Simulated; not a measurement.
# λ, α²F and ρ(T) of TePt (R-3m)

Aim: how strongly do electrons couple to phonons in TePt (R-3m), and what resistivity does that give?

Method: DFT PBEsol, scalar-relativistic, plane waves, PAW; PAW set soft_1.

**What experiment says.**

“Electronic and topological properties of the van der Waals layered superconductor PtTe” (2022, arxiv:2203.06655) reports for PtTe, by low-temperature heat capacity (flux-grown crystals): Sommerfeld coefficient γ (electronic heat capacity coefficient per formula unit, fit 0.63 to …) 3 mJ/(mol K²).

### Step 1. Set-up

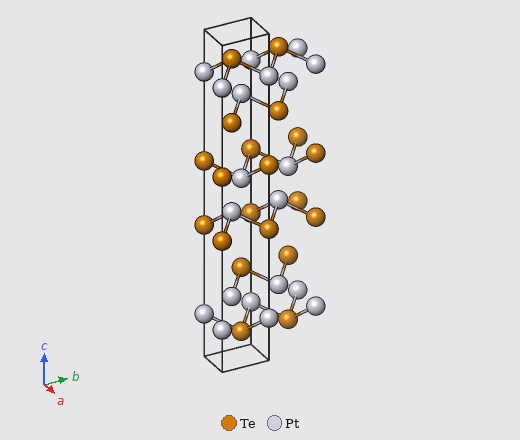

The starting structure, seen slightly off an axis (tellurium orange, platinum light grey). 1×2×1 cells are drawn. This picture shows the conventional cell, with its axes. Bonds to atoms that aren't drawn are left out. Some periodic images of atoms are drawn too.

### Step 2. Relaxing cell and atoms

The structure is brought to rest under this functional.

The input, input.yaml:

```yaml
crystal:
  lattice:
    - [1.9815661262, 1.1440577364, 6.6610334788]
    - [-1.9815661262, 1.1440577364, 6.6610334788]
    - [0.0, -2.2881154728, 6.6610334788]
  atoms:
    - { symbol: Te, position: [0.598, 0.598, 0.598] }
    - { symbol: Te, position: [0.402, 0.402, 0.402] }
    - { symbol: Pt, position: [0.8703333333, 0.8703333333, 0.8703333333] }
    - { symbol: Pt, position: [0.1296666667, 0.1296666667, 0.1296666667] }
kpoints:
  mp_grid: { grid: [9, 9, 9] }
hamiltonian:
  xc: pbesol
  pseudopotentials: { kind: paw, paw: { folder: soft_1 }, xc_functional: pbe }
scf:
  occupations: { method: gaussian, width: 0.1 }
output:
  forces: true
  stress: true
  eigenvalues: true
relax:
  adjacent_minimum: "off"
  f_tol: 0.005
  max_steps: 80
  cell: { stress_tol: 0.05 }
```

The run is started by

```console
$ dft run input.yaml --threads 16 --pin off --max-ram 92160MiB --backend cuda --events-out ev --progress --plain --runs-dir out --max-vram 78GiB
```

Numbers of over 12 decimals in the logs are rounded to 6 here.

The log of the run:

```text
basis.fft_grid_basis auto: the FFT boxes are laid along the combinations [[1, 0, -1], [0, 1, -1], [0, 0, 1]] of the cell's own vectors, 3.963, 3.963 and 7.043 Å long. The dense box has 27×27×48 points. Along the cell's own vectors, as sized, it would have 48×48×48, 3.16 times as many. Of the 12 symmetry operations that the crystal satisfies within crystal.symmetry.tolerance (time reversal apart; of a slab, those that [...]
Engine: dft, aarch64-unknown-linux-gnu
Pseudopotentials: kind: paw
Pseudopotential: Te, paw, valence charge 16, recommended cutoff 420 eV (normal), soft_1/Te.paw
Pseudopotential: Pt, paw, valence charge 18, recommended cutoff 420 eV (normal), soft_1/Pt.paw
Functional definition: PBEsol
  exchange = pbesol_x
  correlation = pbesol_c
[...]
Crystal: 4 atoms, lattice volume = 90.604 Å³
Basis set: ecut = 420 eV, 1775 PW (Γ), FFT grids on a1−a3, a2−a3, a3, exchange–correlation on 54×54×96 points (8 copies of the dense FFT grid, shifted against one another)
Bands: 41, of which v1, the nominal top of the filled ones, is band 34 counted from 1 (33 counted from 0)
Symmetry: 12 space group operations
Space group: R-3m (ITA 166), of the structure as read, at distance tolerance 4.5e-5 Å
k-points: 85 of 729
Non-local potential: Te, projectors of the file, l = 0: 2, l = 1: 2, l = 2: 2, l = 3: 1
Non-local potential: Pt, projectors of the file, l = 0: 3, l = 1: 2, l = 2: 2, l = 3: 1
PAW form: soft (Blöchl's): semilocal exchange-correlation on the pseudo side does not see the compensation charge
PAW frozen core: Te, regenerated for the run's functional, and the local potential with it (the file was generated under x = pbe(κ = 0.804, μ = 0.219515), c = pbe(β = 0.066725))
PAW frozen core: Pt, regenerated for the run's functional, and the local potential with it (the file was generated under x = pbe(κ = 0.804, μ = 0.219515), c = pbe(β = 0.066725))
PAW one-centre angular grid: Te, 590 points (default); XC on 64 Gauss nodes
PAW one-centre angular grid: Pt, 590 points (default); XC on 64 Gauss nodes
Initial density: superposition of atomic densities (chi_scale 0.1, normalization cell, long waves kept (reshape's long-wave potential 0.06 eV rms))
Initial wavefunctions: pseudopotential atomic-orbital guess
[...]
Functional: x = pbesol(κ = 0.804, μ = 0.123457), c = pbesol(β = 0.046)
SCF iter   1: F=—  HF=-38576.792875 eV  |F-HF|=—  |Δ(HF+E_count)|=         —  Δρ=7.91e-2  dr2=7.69e0  ethr=3.10e-3  ⟨swp⟩=8.5  Hψ=16022  notcnv=0
preconditioner: auto → Kerker (q_TF=auto, 2.601 Å⁻¹)  [metal: Δε(μ)=0.018 eV  Ē_g=8.508 eV  σ=0.100 eV  W_gap=0.10  n_scr=28 (ndim 8)  ℏωp=22.1 eV  f_vac=0.010  D(μ)=2.17/eV (n_scr^D=16)]
SCF iter   2: F=—  HF=-38575.636236 eV  |F-HF|=—  |Δ(HF+E_count)|=    1.16e0  Δρ=3.77e-2  dr2=1.83e0  ethr=3.10e-3  ⟨swp⟩=2.0  Hψ=5450  notcnv=0  defer=170
[...]
SCF iter   9: F=-38575.327356 eV  HF=-38575.327356 eV  |F-HF|=1.11e-9  |Δ(HF+E_count)|=   7.57e-8  Δρ=3.27e-6  dr2=1.07e-8  ethr=1.47e-10  ⟨swp⟩=11.3  Hψ=18736  notcnv=0
SCF 1 converged in 9 iterations: F = -38575.327356 eV  dr2 = 1.07e-8
  greatest PAW one-centre occupation: 1.000 electrons in one spin orbital (limit 2), on the Pt atom at site 3 (counted from 0), in its partial waves of l = 0
relax step   1: F+E_penalty+E_count = -38575.32735552 eV  Δ(F+E_penalty+E_count) = +0.000e0 eV  max|allowed force component| = 1.593e-1 eV/Å  Δτ_max = 0.0000 Å  P = -0.364 GPa  Ω = 90.604 Å³  (9 SCF iters, dr2 threshold 1.00e-7 eV, accepted)
[...]
Crystal: 4 atoms, lattice volume = 89.343 Å³
Basis set: ecut = 420 eV, 1763 PW (Γ), FFT grids on a1−a3, a2−a3, a3, exchange–correlation on 54×54×96 points (8 copies of the dense FFT grid, shifted against one another)
[...]
iter 1 solved again at ethr=4.35e-6 eV; its pass at ethr=3.10e-3 eV (dr2=2.96e-3 eV) is discarded
[...]
SCF 2 converged in 5 iterations: F = -38575.326208 eV  dr2 = 3.99e-8
relax step   2: F+E_penalty+E_count = -38575.32620763 eV  Δ(F+E_penalty+E_count) = +1.148e-3 eV  max|allowed force component| = 1.772e-1 eV/Å  Δτ_max = 0.0189 Å  P = +0.947 GPa  Ω = 89.343 Å³  energy of the carried Pulay correction = +4.284e-4 eV  (5 SCF iters, dr2 threshold 4.00e-7 eV, rejected (line search))
[...]
SCF 3 converged in 8 iterations: F = -38575.328869 eV  dr2 = 7.51e-12
relax step   3: F+E_penalty+E_count = -38575.32886878 eV  Δ(F+E_penalty+E_count) = -1.513e-3 eV  max|allowed force component| = 8.201e-2 eV/Å  Δτ_max = 0.0113 Å  P = -0.550 GPa  Ω = 90.325 Å³  energy of the carried Pulay correction = +9.452e-5 eV  (8 SCF iters, accepted)
[...]
relax step   4: F+E_penalty+E_count = -38575.32976364 eV  Δ(F+E_penalty+E_count) = -8.949e-4 eV  max|allowed force component| = 1.424e-2 eV/Å  Δτ_max = 0.0069 Å  P = +0.045 GPa  Ω = 90.109 Å³  energy of the carried Pulay correction = +1.674e-4 eV  (4 SCF iters, dr2 threshold 4.00e-7 eV, accepted)
[...]
relax step   5: F+E_penalty+E_count = -38575.32984634 eV  Δ(F+E_penalty+E_count) = -8.270e-5 eV  max|allowed force component| = 4.182e-3 eV/Å  Δτ_max = 0.0039 Å  P = +0.011 GPa  Ω = 90.008 Å³  energy of the carried Pulay correction = +2.019e-4 eV  (5 SCF iters, dr2 threshold 1.27e-8 eV, accepted)
[...]
SCF 6 converged in 5 iterations: F = -38575.329638 eV  dr2 = 6.82e-12
relax step   6: F+E_penalty+E_count = -38575.32963822 eV  Δ(F+E_penalty+E_count) = +2.081e-4 eV  max|allowed force component| = 4.174e-3 eV/Å  Δτ_max = 0.0000 Å  P = +0.012 GPa  Ω = 90.008 Å³  stress off target by 2.55e-2 GPa  SCF on the basis re-selected at this cell (its energy is not comparable with the rows above)  (5 SCF iters)
basis re-selected at this cell: Δ(F+E_penalty+E_count) = +2.081e-4 eV, ΔP = +0.001 GPa vs the last step (what re-selecting the basis moved, of the pressure what is left beyond the Pulay correction that the steps carried, after the strain that the cell walked since its last selection, with what the two solves' SCF thresholds leave and, on support functions, any second-order correction that the steps lacked; it is no m [...]
SCF converged after 5 iterations
Free energy (F): -38575.329638 eV
Harris-Foulkes:  -38575.329638 eV  (|F-HF|=0.00e0)
Internal energy: -38575.320882 eV  (E = F + TS)
E sigma→0 (E₀):  -38575.325260 eV
Entropy (-TS):   -0.008756 eV (-2.189 meV/atom)
Fermi energy:    14.514149 eV
--- Per-component energies (eV) ---
  E_band       = -926.766014
  E_kinetic    = 1542.672320
  E_local      = -7601.102187  (includes V_loc(G=0)·N_el)
  E_nonlocal   = 549.559117
  E_hartree    = 3381.239206
  E_xc         = -707.088506
  E_vxc        = -748.285971  (∫ρ·V_xc dr)
  E_paw        = -27878.662256  (= ΣΔE_a)
  E_vpaw       = -1432.090062  (= ΣTr[D̂ρ^β])
  E_aug_tail   = 0.002470  (compensation charges beyond the density's cutoff)
  E_ewald      = -7863.264731
  E_core_change = 1.323685  (= ΣΔE_core)
  E_smearing   = -0.008756  (= −TS)
  E_closure    = -0.000000  (closes the sum)
  Σ components = -38575.329638   (vs F -38575.329638, Δ=0.00e0)
--- Forces (eV/Å), atoms counted from 1 ---
  atom   1  Te     0.00000000    -0.00000000    -0.00132194
  atom   2  Te    -0.00000000     0.00000000     0.00132194
  atom   3  Pt    -0.00000000    -0.00000000    -0.00417434
  atom   4  Pt     0.00000000     0.00000000     0.00417434
  max |Σ_I F_I| component: 7.52e-18 eV/Å
--- Stress (GPa, compression-positive) ---
        0.004773      -0.000000      -0.000000
       -0.000000       0.004773       0.000000
       -0.000000       0.000000       0.025486
  P = ⅓ Tr σ = 0.0117 GPa (0.117 kbar)
--- Band table (eV; the first three rows and the last of 85) ---
  k-point 0: bands = [... 30 lower, 12.8154, 15.1885, 15.1885, 15.4270, 15.7888, 17.4177, 17.4177, 19.1425, ... 3 higher]
  k-point 1: bands = [... 30 lower, 12.8786, 14.0819, 15.1229, 15.7175, 16.4041, 16.6873, 17.0751, 19.6766, ... 3 higher]
  k-point 2: bands = [... 30 lower, 12.7746, 13.0614, 14.4056, 14.9426, 15.8969, 16.3772, 17.6854, 19.1978, ... 3 higher]
  k-point 84: bands = [... 30 lower, 12.9988, 13.0715, 14.6962, 15.1762, 16.0808, 16.9688, 18.0882, 19.7954, ... 3 higher]
--- Relaxed structure (5 steps of the walk, 4 accepted, 1 SCFs on fresh bases) ---
  F+E_penalty+E_count = -38575.32963822 eV   max|allowed force component| = 4.174e-3 eV/Å   (the final SCF, on the basis selected at the relaxed cell)
  cell:  # Å, volume = 90.0079 Å³
    - [1.980552, 1.143472, 6.623959]
    - [-1.980552, 1.143472, 6.623959]
    - [0, -2.286944, 6.623959]
  atoms:
    - { symbol: Te, position: [0.598416, 0.598416, 0.598416] }
    - { symbol: Te, position: [0.401584, 0.401584, 0.401584] }
    - { symbol: Pt, position: [0.869948, 0.869948, 0.869948] }
    - { symbol: Pt, position: [0.130052, 0.130052, 0.130052] }
```

The job ended after 5.5 s (1 × NVIDIA GB200 with 16 threads of Arm Neoverse V2, shared host; peak memory 1.1 GiB).

Relaxation path:

| step | energy less that of the first step (eV) | largest force component (eV/Å) | pressure (GPa) | volume (Å³) |
| --- | --- | --- | --- | --- |
| 1 | 0.0000 | 0.1593 | -0.36 | 90.60 |
| 2 | 0.0011 | 0.1772 | 0.95 | 89.34 |
| 3 | -0.0015 | 0.0820 | -0.55 | 90.32 |
| 4 | -0.0024 | 0.0142 | 0.05 | 90.11 |
| 5 | -0.0025 | 0.0042 | 0.01 | 90.01 |
| 6* | -0.0023 | 0.0042 | 0.01 | 90.01 |

Relaxation steps marked * repeat the geometry before them on a plane-wave basis chosen anew for their cell, so energy and pressure can jump there. Relaxation step 2 was tried and not accepted.

The run keeps the 12 symmetry operations that it works with, so distortions that break them were not tested.

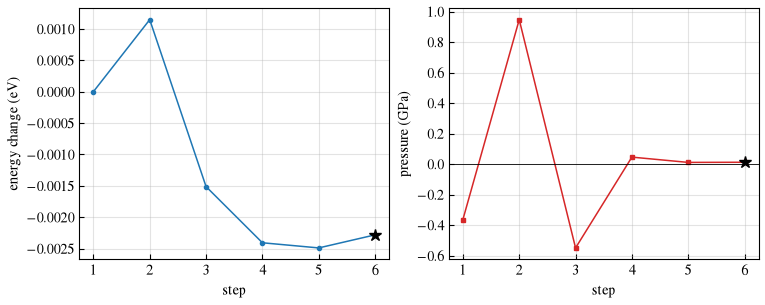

Energy and pressure along the relaxation. Stars mark steps on a basis chosen anew.

| conventional cell, symmetrised | before | after | change |
| --- | --- | --- | --- |
| a (Å) | 3.963 | 3.961 | -0.1 % |
| b (Å) | 3.963 | 3.961 | -0.1 % |
| c (Å) | 19.983 | 19.872 | -0.6 % |
| volume (Å³/atom) | 22.65 | 22.50 | -0.7 % |

The relaxed structure:

```cif
data_structure
_symmetry_space_group_name_H-M 'P 1'
_symmetry_Int_Tables_number 1
_cell_length_a 7.0076
_cell_length_b 7.0076
_cell_length_c 7.0076
_cell_angle_alpha 32.834
_cell_angle_beta 32.834
_cell_angle_gamma 32.834
_cell_volume 90.01
loop_
_atom_site_label
_atom_site_type_symbol
_atom_site_fract_x
_atom_site_fract_y
_atom_site_fract_z
_atom_site_occupancy
Te1 Te 0.59842 0.59842 0.59842 1
Te2 Te 0.40158 0.40158 0.40158 1
Pt3 Pt 0.86995 0.86995 0.86995 1
Pt4 Pt 0.13005 0.13005 0.13005 1
```

This step gave:

```
pressure          : 0.01168 GPa
volume per atom   : 22.50 Å³/atom
metallic on mesh  : yes
gap on the k-mesh : 0 eV
```

The largest force is now 0.0042 eV/Å and the largest stress component 0.025 GPa.

### Step 3. Tight relaxation

Phonons are second derivatives about the minimum, so the remaining forces must be small: the thresholds are tightened.

input.yaml, the sections that differ from step 2:

```yaml
crystal:
  lattice:
    - [1.9805515656, 1.1434719796, 6.6239591903]
    - [-1.9805515656, 1.1434719796, 6.6239591903]
    - [0.0, -2.2869439591, 6.6239591903]
  atoms:
    - { symbol: Te, position: [0.5984159302, 0.5984159302, 0.5984159302] }
    - { symbol: Te, position: [0.4015840698, 0.4015840698, 0.4015840698] }
    - { symbol: Pt, position: [0.8699481142, 0.8699481142, 0.8699481142] }
    - { symbol: Pt, position: [0.1300518858, 0.1300518858, 0.1300518858] }
scf:
  occupations: { method: methfessel_paxton, width: 0.2 }
relax:
  adjacent_minimum: "off"
  f_tol: 0.001
  max_steps: 60
  cell: { stress_tol: 0.01 }
# kpoints, hamiltonian, output: as in step 2
```

The log of the run:

```text
[the first part of the log is left out]
  E_aug_tail   = 0.002466  (compensation charges beyond the density's cutoff)
  E_ewald      = -7859.544707
  E_core_change = 1.323685  (= ΣΔE_core)
  E_smearing   = 0.001224  (= −TS)
  E_closure    = 0.000000  (closes the sum)
  Σ components = -38575.324806   (vs F -38575.324806, Δ=0.00e0)
--- Forces (eV/Å), atoms counted from 1 ---
  atom   1  Te     0.00000000     0.00000000     0.00059352
  atom   2  Te     0.00000000    -0.00000000    -0.00059352
[...]
P = ⅓ Tr σ = 0.0004 GPa (0.004 kbar)
--- Band table (eV; the first three rows and the last of 85) ---
[...]
--- Relaxed structure (6 steps of the walk, 4 accepted, 1 SCFs on fresh bases) ---
[...]
cell:  # Å, volume = 90.0437 Å³
    - [1.980376, 1.143370, 6.627770]
    - [-1.980376, 1.143370, 6.627770]
    - [0, -2.286741, 6.627770]
  atoms:
    - { symbol: Te, position: [0.598368, 0.598368, 0.598368] }
    - { symbol: Te, position: [0.401632, 0.401632, 0.401632] }
    - { symbol: Pt, position: [0.869928, 0.869928, 0.869928] }
    - { symbol: Pt, position: [0.130072, 0.130072, 0.130072] }
```

Elapsed: 10 s, on 1 × NVIDIA GB200 with 16 threads; peak memory 1.1 GiB.

Little changed from the start: no atom moved by 0.005 Å and no cell edge by 0.1 %.

This step gave:

```
pressure        : 3.94e-4 GPa
volume per atom : 22.51 Å³/atom
```

The largest force is now 5.9e-4 eV/Å and the largest stress component 0.0039 GPa, small enough for phonons.

[end of part 1 of 3]

[Logs are printed without paths, hosts, clocks, repeated set-up lines and the standing remarks that a program may print on its own settings, such as how far it seeks lower states.]

[Hosts, paths, dates, database ids (printed as entryN), source tags and the programs' standing remarks are cut or masked in the printed files.]
